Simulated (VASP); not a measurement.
# Neighbours in YbP, shell by shell

YbP, cubic, space group Fm3̄m (No. 225), with a = 5.658 Å. This is the relaxed structure, by rev-vdW-DF2+U in VASP.

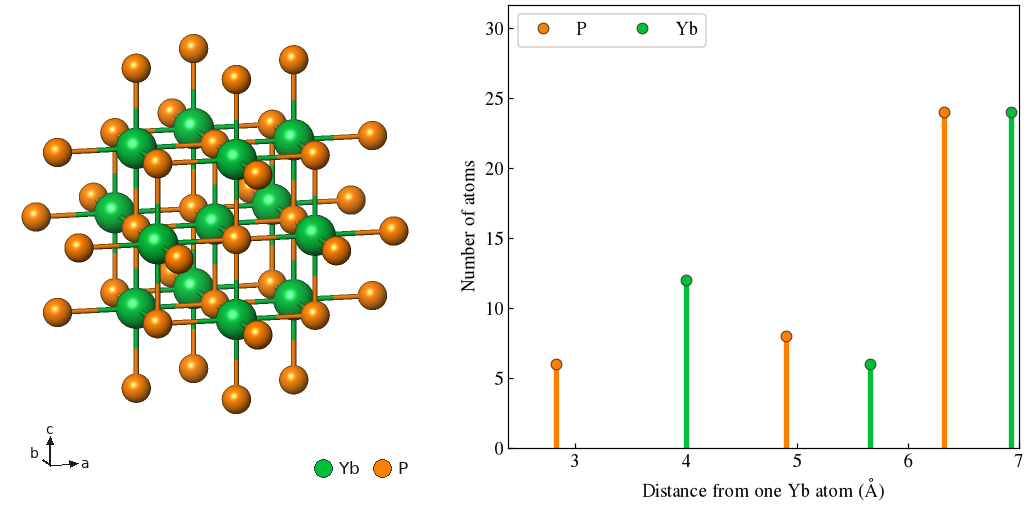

Counting outward from one Yb, the atoms come in shells: 6 P at 2.83 Å, 12 Yb at 4.00 Å, 8 P at 4.90 Å and 6 Yb at 5.66 Å. These are the distances at which a pair distribution function of the crystal peaks. The nearest other Yb atoms lie 4.00 Å away, 1.41 times as far as the first shell.

```
distance (Å)  element  atoms
       2.829        P      6
       4.001       Yb     12
       4.900        P      8
       5.658       Yb      6
       6.326        P     24
       6.930       Yb     24
```

The relaxed cell's volume is 5.9 % larger than the measured one.

Measured cost: 6.3 min on 4 MPI ranks of Intel Xeon Platinum 8259CL at 2.50GHz (Skylake/Cascade Lake), shared host (VASP, cell relaxation, rev-vdW-DF2+U, spin-polarised, YbP, 2 atoms, k-mesh 8×8×8, cutoff 450 eV).
